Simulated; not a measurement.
# How the lattice of KF takes up heat

Carobbiite (KF) in the cubic space group Fm3̄m, with a = 5.398 Å. The phonons behind the curve were computed with PBE by linear response on a 4 × 4 × 4 mesh of wavevectors (a plane-wave cutoff of 420 eV and 8 × 8 × 8 k-points).

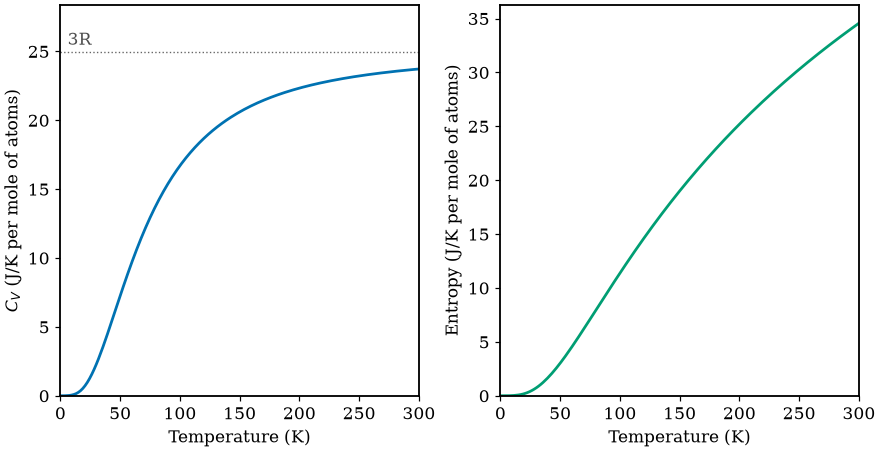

At 300 K the heat capacity is 23.7 J/K per mole of atoms, 95 % of the classical 3R = 24.9. Half of 3R is reached at 73 K and 90 % at 205 K. The highest phonon frequency is 305 cm⁻¹, which corresponds to 439 K: far below that temperature the stiffest modes are hardly excited. The vibrational entropy at 300 K is 34.5 J/K per mole of atoms. The calculation is harmonic and at constant volume, so a measured heat capacity at constant pressure lies somewhat higher at high temperature.

Cost of the run (DFPT phonons, PBE, KF, 2 atoms, k-mesh 8×8×8, cutoff 420 eV, q-mesh 4×4×4): 84 s of wall time on 2 threads of Arm Neoverse V2, shared host.
